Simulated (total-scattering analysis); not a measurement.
# Diamond-type Si from 100 to 2040 K: peaks of G(r) and thermal motion

512 atoms of diamond-type Si were heated step by step at zero pressure. The method: classical molecular dynamics, Tersoff potential (Tersoff, Phys. Rev. B 39, 5566 (1989)). On the left stands the X-ray G(r) at three temperatures, each an average over 5.2 ps, on the right the mean square displacement along one direction. The run at 3560 K is left out, neither a sound crystal nor a full liquid.

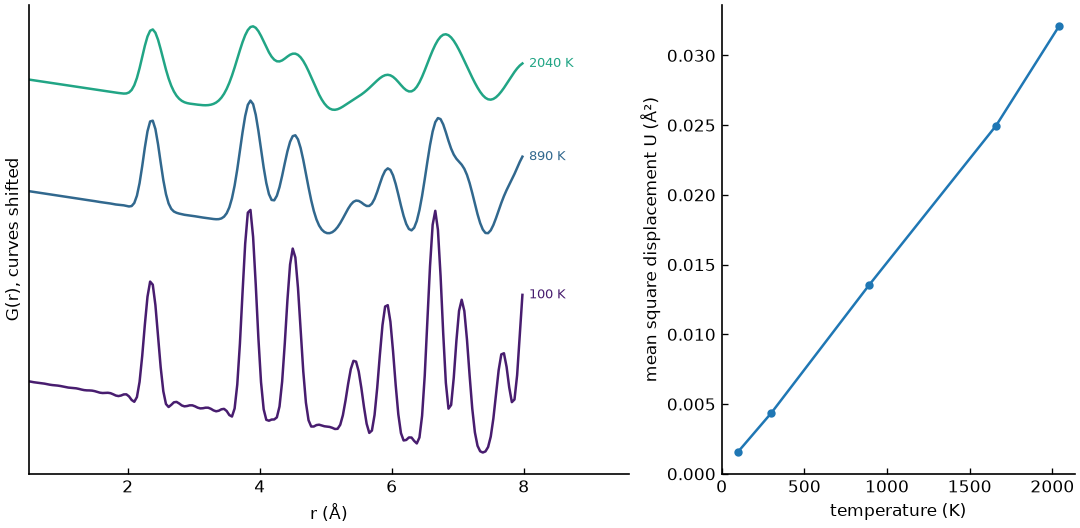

The peaks of G(r) are the distances between atoms; small ripples between them can come from the limited range of Q. Heating makes them wider and lower, since every atom swings further: U of Si grows from 0.0044 Å² at 300 K to 0.032 Å² at 2040 K. Over that range T rises 6.8-fold and U 7.4-fold, in proportion, as for harmonic springs. The motion is classical, so U goes to zero with the temperature; real atoms keep their zero-point motion. None of the runs shown melted in its few picoseconds. A small perfect crystal without a surface can be heated well beyond its melting point before it melts.

Unless a measurement is named, the values are calculated.

Cost of the run (LAMMPS, dynamics of 58005 steps in all, Si, 512 atoms): 28 s of wall time on 1 thread of AMD EPYC 9R45 (Zen 5), shared host.
